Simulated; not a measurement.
# Neighbours in SnSeS, shell by shell

SnSeS in the trigonal space group P3m1, a = 3.734 Å and c = 6.110 Å. This is the relaxed structure, by PBEsol.

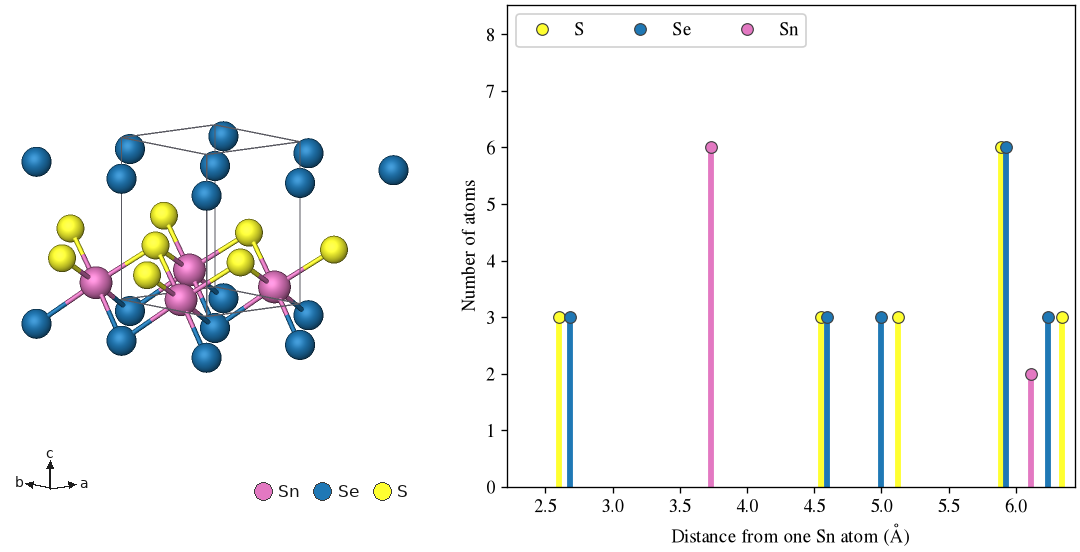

Counting outward from one Sn, the atoms come in shells: 3 S at 2.60 Å, 3 Se at 2.69 Å, 6 Sn at 3.73 Å and 3 S at 4.55 Å. A pair distribution function has its peaks at these distances, each broadened by the atoms' motion. The nearest other Sn atoms lie 3.73 Å away, 1.43 times as far as the first shell.

| distance (Å) | element | atoms |
| --- | --- | --- |
| 2.603 | S | 3 |
| 2.686 | Se | 3 |
| 3.734 | Sn | 6 |
| 4.552 | S | 3 |
| 4.599 | Se | 3 |
| 4.997 | Se | 3 |
| 5.126 | S | 3 |
| 5.887 | S | 6 |
| 5.924 | Se | 6 |
| 6.110 | Sn | 2 |
| 6.238 | Se | 3 |
| 6.342 | S | 3 |

The run says nothing on whether this crystal structure is the stable one.

Run time: 24 s on 2 threads of Intel Xeon Platinum 8488C (Sapphire Rapids), shared host (cell relaxation, PBEsol, SnSeS, 3 atoms, k-mesh 9×9×4, cutoff 420 eV).
